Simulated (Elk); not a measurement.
# EuAl2Ge2: moments or none

Wanted: the moments of EuAl2Ge2 and the energy gained by spin polarisation.

Main program and level: Elk 11.2.3 (patched build); PBE; all-electron APW+lo, Dirac cores, scalar-relativistic bands.

Experimental background.

For EuAl2Ge2, trigonal CaAl2Si2-type (flux-grown single crystal, 2 K), “Anisotropic magnetism and electronic structure of trigonal EuAl2Ge2 single crystals” (2023, arxiv:2301.09613) gives, by isothermal magnetization: moment (saturation moment per Eu) 7 ± 0.5 μB [field-saturated moment from magnetization, not the zero-field ordered moment].

## Step 1: The structure

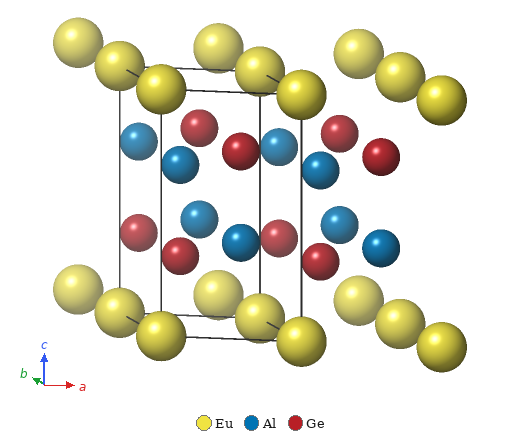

Start, viewed slightly off an axis; europium yellow, aluminium blue, germanium red. 2×2×1 cells are drawn. Some periodic images of atoms are drawn too.

## Step 2: Start 1: ferro +

The parallel start comes first: it fits the smallest cell, keeps the most symmetry and shows whether parallel moments form.

Moments are seeded by fields in the spheres (the last three columns under atoms), set against the wanted direction and reduced each loop.

elk.in reads:

```
tasks
  0
  33
  73

xctype
  20

reducebf
  0.6

epsengy
  1e-05

maxscl
  100

rgkmax
  7.0

nempty
  12

swidth
  0.003

lmaxi
  3

spinpol
  .true.

sppath
  './'

avec
  7.96330588917 0.00000000000 0.00000000000
  -3.98165294459 6.89642519804 0.00000000000
  0.00000000000 0.00000000000 13.83279523226

atoms
  3
  'Eu.in'
  1
  0.0000000000 0.0000000000 0.0000000000   0.000000 0.000000 -0.375000
  'Al.in'
  2
  0.3333333333 0.6666666667 0.6383000000   0.000000 0.000000 0.000000
  0.6666666667 0.3333333333 0.3617000000   0.000000 0.000000 0.000000
  'Ge.in'
  2
  0.3333333333 0.6666666667 0.2684000000   0.000000 0.000000 0.000000
  0.6666666667 0.3333333333 0.7316000000   0.000000 0.000000 0.000000

ngridk
  8 8 4

plot3d
  0 0 0
  1 0 0
  0 1 0
  0 0 1
  22 22 37
```

Started as:

```console
OMP_NUM_THREADS=2 elk
```

Numbers of over 12 decimals in the logs are rounded to 6 here.

Output:

```text
Warning(gndstate): core states of species 2 leak from the muffin-tin :   0.4656338696E-03
Warning(gndstate): core states of species 3 leak from the muffin-tin :   0.3408539259E-03

--- INFO.OUT ---
┌─────────────────────────┐
│ Elk code version 11.2.3 │
└─────────────────────────┘

All units are atomic (Hartree, Bohr, etc.)

┌─────────────────────────────────────────────────┐
│ Ground-state run starting from atomic densities │
└─────────────────────────────────────────────────┘

Lattice vectors :
   7.963305889       0.000000000       0.000000000
  -3.981652945       6.896425198       0.000000000
   0.000000000       0.000000000       13.83279523

Reciprocal lattice vectors :
  0.7890171990      0.4555392922      -0.000000000
   0.000000000      0.9110785844       0.000000000
   0.000000000      -0.000000000      0.4542238356

Unit cell volume      :    759.6741987
Brillouin zone volume :   0.3265218351

Muffin-tin inner radius fraction :   0.1000000000E-01

Nuclei treated as point charges

Species : 1 (Eu)
 parameters loaded from : Eu.in
 name : europium
 nuclear charge    :   -63.00000000
 electronic charge :    63.00000000
 atomic mass :    277013.4259
 muffin-tin radius :    2.800000000
 number of radial points in muffin-tin :   1393
 inner part over the whole radius :   0.9899008687E-02
 number on inner part of muffin-tin    :    997
 approximate nuclear radius :   0.9548609764E-04
 number of mesh points to nuclear radius :    510
 atomic positions (lattice), magnetic fields (Cartesian) :
  1 :   0.00000000  0.00000000  0.00000000    0.00000000  0.00000000 -0.37500000

Species : 2 (Al)
 parameters loaded from : Al.in
 name : aluminium
 nuclear charge    :   -13.00000000
 electronic charge :    13.00000000
 atomic mass :    49184.33496
 muffin-tin radius :    2.200000000
 number of radial points in muffin-tin :    793
 inner part over the whole radius :   0.9821194981E-02
 number on inner part of muffin-tin    :    552
 approximate nuclear radius :   0.5839653600E-04
 number of mesh points to nuclear radius :    244
 atomic positions (lattice), magnetic fields (Cartesian) :
  1 :   0.33333333 -0.33333333 -0.36170000    0.00000000  0.00000000  0.00000000
  2 :  -0.33333333  0.33333333  0.36170000    0.00000000  0.00000000  0.00000000

Species : 3 (Ge)
 parameters loaded from : Ge.in
 name : germanium
 nuclear charge    :   -32.00000000
 electronic charge :    32.00000000
 atomic mass :    132414.6196
 muffin-tin radius :    2.400000000
 number of radial points in muffin-tin :    993
 inner part over the whole radius :   0.9906635991E-02
 number on inner part of muffin-tin    :    702
 approximate nuclear radius :   0.7637961215E-04
 number of mesh points to nuclear radius :    340
 atomic positions (lattice), magnetic fields (Cartesian) :
  1 :   0.33333333 -0.33333333  0.26840000    0.00000000  0.00000000  0.00000000
  2 :  -0.33333333  0.33333333 -0.26840000    0.00000000  0.00000000  0.00000000

Total number of atoms per unit cell :    5
Total muffin-tin volume :    296.9684704
 ratio of muffin-tin to unit cell volume :   0.3909155673

Spin treatment :
 spin-polarised
 global magnetic field (Cartesian) :    0.000000000       0.000000000       0.000000000
 collinear magnetisation in z-direction

Number of Bravais lattice symmetries :   24
Number of crystal symmetries         :   12
Crystal has inversion symmetry
Real symmetric eigensolver will be used

k-point grid :      8     8     4
k-point offset :    0.000000000       0.000000000       0.000000000
k-point set is reduced with full crystal symmetry group
Total number of k-points :       35

Muffin-tin radius times maximum |G+k| :    7.000000000
 using average radius
Maximum |G+k| for APW functions       :    2.916666667
Maximum (1/2)|G+k|²                   :    4.253472222
Maximum |G| for potential and density :    12.00000000
Constant for pseudocharge density :    8
 order of it for each species :   15  15  15
 order of it for pair densities of each species (exact exchange by exxq0 0: 15) :   13   7  10
Radial integration step length :    1

G-vector grid sizes :     32    32    54
Number of G-vectors :    22205

Maximum angular momentum used for
 APW functions            :    8
 outer part of muffin-tin :    6
 inner part of muffin-tin :    3

Total nuclear charge    :   -153.0000000
Total core charge       :    90.00000000
Total valence charge    :    63.00000000
Total excess charge     :    0.000000000
Total electronic charge :    153.0000000

Effective Wigner radius, rₛ :    1.058317016

Number of empty states         :     60
Total number of valence states :    184
Total number of core states    :     90

Third-order local-orbitals added for an l without core states : T
Total number of local-orbitals :     94

Exchange-correlation functional :     20     0     0
 Perdew-Burke-Ernzerhof, Phys. Rev. Lett. 77, 3865 (1996)
 gradient requirement :    1
 generalised gradient approximation (GGA)

Smearing type :    3
 Fermi-Dirac
Smearing width :   0.3000000000E-02
Effective electronic temperature (K) :    947.3250744

Mixing type :    3
 Broyden mixing, J. Phys. A: Math. Gen. 17, L317 (1984)

Kohn-Sham potential initialised from atomic data

┌──────────────────────────────┐
│ Self-consistent loop started │
└──────────────────────────────┘

┌─────────────────┐
│ Loop number : 1 │
└─────────────────┘

Energies :
 Fermi                       :     0.197867
 sum of occupied eigenvalues :     -9365.2267398184
 electron kinetic            :      16520.858450117
 core electron kinetic       :      15951.071662412
 Coulomb                     :     -31617.644457075
 Coulomb potential           :     -25459.700872699
 nuclear-nuclear             :     -1440.2013929112
 electron-nuclear            :     -34921.658180948
 Hartree                     :      4744.2151167839
 Madelung                    :     -18887.794020726
 xc potential                :     -426.10240215270
 xc effective B-field        :    -0.188232
 external B-field            :      0.000000
 exchange                    :     -428.56834586534
 correlation                 :     -7.683872
 electron entropic           :    -0.12406231505270E-01
 total energy                :     -15533.050630792
 (external B-field energy excluded from total)

Density of states at Fermi energy :    461.0679820
 (states/Hartree/unit cell)

Estimated indirect band gap :   0.3293336764E-04
 from k-point 13 to k-point 26
Estimated direct band gap   :   0.3562818193E-03
 at k-point 19

Charges :
 core                        :    90.00000000
 valence                     :    63.00000000
 interstitial                :    9.763919469
 muffin-tins (core leakage)
  species : 1 (Eu)
[...]
atom 2                    :  -0.3907123758E-02
 total in muffin-tins        :    3.806529064
 total moment                :    4.033351567

┌─────────────────┐
│ Loop number : 2 │
└─────────────────┘

Energies :
 Fermi                       :     0.181350
 sum of occupied eigenvalues :     -9366.4919935367
 electron kinetic            :      16539.564733583
 core electron kinetic       :      15948.327287708
 Coulomb                     :     -31640.231649225
 Coulomb potential           :     -25417.719507051
 nuclear-nuclear             :     -1440.2013929112
 electron-nuclear            :     -35008.942701406
 Hartree                     :      4808.9124450919
 Madelung                    :     -18931.371895700
 xc potential                :     -487.95392122256
 xc effective B-field        :    -0.331870
 external B-field            :      0.000000
 exchange                    :     -430.25102451819
 correlation                 :     -7.694140
 electron entropic           :    -0.10424725860687E-01
 total energy                :     -15538.622504931
 (external B-field energy excluded from total)

Density of states at Fermi energy :    367.7113557
 (states/Hartree/unit cell)

Estimated indirect band gap :   0.1290244117E-03
 from k-point 11 to k-point 28
Estimated direct band gap   :   0.9475113315E-03
 at k-point 28

Charges :
 core                        :    90.00000000
 valence                     :    63.00000000
 interstitial                :    9.057607349
 muffin-tins (core leakage)
  species : 1 (Eu)
   atom 1                    :    59.54490269     (  0.1891561276E-04)
  species : 2 (Al)
   atom 1                    :    11.25171446     (  0.4837199045E-03)
   atom 2                    :    11.25171446     (  0.4837199045E-03)
  species : 3 (Ge)
   atom 1                    :    30.94703052     (  0.3472724320E-03)
   atom 2                    :    30.94703052     (  0.3472724320E-03)
 total in muffin-tins        :    143.9423927
 total calculated charge     :    152.9979611
 total charge                :    153.0000000
 error                       :   0.2038899703E-02

Moments :
 interstitial                :   0.2970483848
 muffin-tins
  species : 1 (Eu)
   atom 1                    :    5.083008496
  species : 2 (Al)
   atom 1                    :   0.7271511259E-02
   atom 2                    :   0.7271511259E-02
  species : 3 (Ge)
   atom 1                    :   0.5578630840E-03
   atom 2                    :   0.5578630840E-03
 total in muffin-tins        :    5.098667245
 total moment                :    5.395715629

RMS change in Kohn-Sham potential (target) :    2.511926673     (  0.1000000000E-05)
Absolute change in total energy (target)   :    5.571874139     (  0.1000000000E-04)

[... loops 3 to 22 left out ...]

┌──────────────────┐
│ Loop number : 23 │
└──────────────────┘

Energies :
 Fermi                       :     0.226799
 sum of occupied eigenvalues :     -9355.7191281085
 electron kinetic            :      16573.992084143
 core electron kinetic       :      15950.478994458
 Coulomb                     :     -31669.942561428
 Coulomb potential           :     -25355.650467768
 nuclear-nuclear             :     -1440.2013929112
 electron-nuclear            :     -35130.496665740
 Hartree                     :      4900.7554972229
 Madelung                    :     -18992.117327544
 xc potential                :     -573.47090609399
 xc effective B-field        :    -0.589838
 external B-field            :      0.000000
 exchange                    :     -432.73235076230
 correlation                 :     -7.710810
 electron entropic           :    -0.18873097541827E-02
 total energy                :     -15536.395524950
 (external B-field energy excluded from total)

Density of states at Fermi energy :    49.93139318
 (states/Hartree/unit cell)

Estimated indirect band gap :   0.1279865764E-02
 from k-point 1 to k-point 2
Estimated direct band gap   :   0.4657067180E-02
 at k-point 2

Charges :
 core                        :    90.00000000
 valence                     :    63.00000000
 interstitial                :    8.122266089
 muffin-tins (core leakage)
  species : 1 (Eu)
   atom 1                    :    61.10674642     (  0.1794817402E-04)
  species : 2 (Al)
   atom 1                    :    11.17818796     (  0.4656338699E-03)
   atom 2                    :    11.17818796     (  0.4656338699E-03)
  species : 3 (Ge)
   atom 1                    :    30.70730578     (  0.3408539267E-03)
   atom 2                    :    30.70730578     (  0.3408539267E-03)
 total in muffin-tins        :    144.8777339
 total calculated charge     :    152.9981544
 total charge                :    153.0000000
 error                       :   0.1845589833E-02

Moments :
 interstitial                :   0.2010747270
 muffin-tins
  species : 1 (Eu)
   atom 1                    :    6.788729374
  species : 2 (Al)
   atom 1                    :  -0.7223435264E-02
   atom 2                    :  -0.7223435264E-02
  species : 3 (Ge)
   atom 1                    :  -0.3430710002E-01
   atom 2                    :  -0.3430710002E-01
 total in muffin-tins        :    6.705668304
 total moment                :    6.906743031

RMS change in Kohn-Sham potential (target) :   0.1409634156E-06 (  0.1000000000E-05)
Absolute change in total energy (target)   :   0.6541544280E-05 (  0.1000000000E-04)

Convergence targets achieved

┌──────────────────┐
│ Loop number : 24 │
└──────────────────┘

Energies :
 Fermi                       :     0.226799
 sum of occupied eigenvalues :     -9355.7191249991
 electron kinetic            :      16573.992077910
 core electron kinetic       :      15950.478997932
 Coulomb                     :     -31669.942552041
 Coulomb potential           :     -25355.650492498
 nuclear-nuclear             :     -1440.2013929112
 electron-nuclear            :     -35130.496622115
 Hartree                     :      4900.7554629852
 Madelung                    :     -18992.117305792
 xc potential                :     -573.47087215325
 xc effective B-field        :    -0.589838
 external B-field            :      0.000000
 exchange                    :     -432.73234998879
 correlation                 :     -7.710810
 electron entropic           :    -0.18873151021323E-02
 total energy                :     -15536.395521022
 (external B-field energy excluded from total)

Density of states at Fermi energy :    49.93153270
 (states/Hartree/unit cell)

Estimated indirect band gap :   0.1279888945E-02
 from k-point 1 to k-point 2
Estimated direct band gap   :   0.4657081862E-02
 at k-point 2

Charges :
 core                        :    90.00000000
 valence                     :    63.00000000
 interstitial                :    8.122266365
 muffin-tins (core leakage)
  species : 1 (Eu)
   atom 1                    :    61.10674578     (  0.1794817423E-04)
  species : 2 (Al)
   atom 1                    :    11.17818808     (  0.4656338696E-03)
   atom 2                    :    11.17818808     (  0.4656338696E-03)
  species : 3 (Ge)
   atom 1                    :    30.70730585     (  0.3408539259E-03)
   atom 2                    :    30.70730585     (  0.3408539259E-03)
 total in muffin-tins        :    144.8777336
 total calculated charge     :    152.9981544
 total charge                :    153.0000000
 error                       :   0.1845589863E-02

Moments :
 interstitial                :   0.2010742158
 muffin-tins
  species : 1 (Eu)
   atom 1                    :    6.788728767
  species : 2 (Al)
   atom 1                    :  -0.7223465855E-02
   atom 2                    :  -0.7223465855E-02
  species : 3 (Ge)
   atom 1                    :  -0.3430688759E-01
   atom 2                    :  -0.3430688759E-01
 total in muffin-tins        :    6.705668060
 total moment                :    6.906742276

┌──────────────────────────────┐
│ Self-consistent loop stopped │
└──────────────────────────────┘

Warning : core states of species 2 leak from the muffin-tin :   0.4656338696E-03

Warning : core states of species 3 leak from the muffin-tin :   0.3408539259E-03

Wrote STATE.OUT
```

The job ended after 11 min (2 threads of Arm Neoverse V2, shared host; peak memory 0.38 GiB).

Spin moment in the muffin-tin sphere by atom:

```
atom  spin moment in the muffin-tin sphere (μB)
 Eu1                                       6.79
 Al2                                      -0.01
 Al3                                      -0.01
 Ge4                                      -0.03
 Ge5                                      -0.03
```

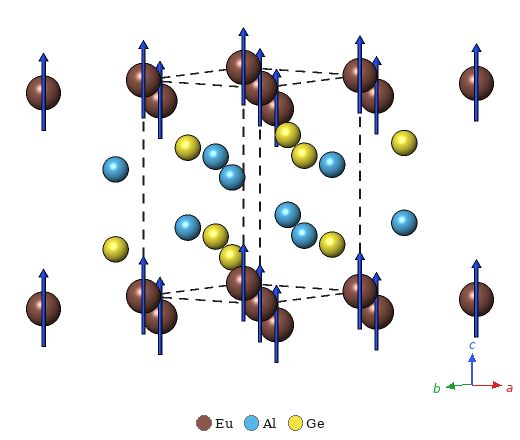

Spin moment in the muffin-tin sphere as arrows, the longest 6.79 μB. Up and down stand for the sign. Arrows give size and sign along the axis of quantisation, drawn up and down the page. 2×2×1 cells are drawn. Some periodic images of atoms are drawn too.

This step gave:

| Property | Result |
| --- | --- |
| density of states at the Fermi level | 1.835 states/eV/cell |
| moment between the spheres | 0.2011 μB |
| magnetization | 6.907 μB |
| final state | ferromagnetic |

After 24 cycles the largest moment stands at 6.79 μB.

[end of part 1 of 2]

[Logs and program files are shortened in this print: banners, set-up blocks, solver, clock and traceback lines can be left out without a mark of their own.]

[Logs are printed without paths, hosts, clocks, repeated set-up lines and the standing remarks that a program may print on its own settings, such as how far it seeks lower states.]

[Hosts, paths, dates, database ids (printed as entryN), source tags and the programs' standing remarks are cut or masked in the printed files.]

[Where a cell is said to come from a database of computed structures, the database is the Materials Project.]
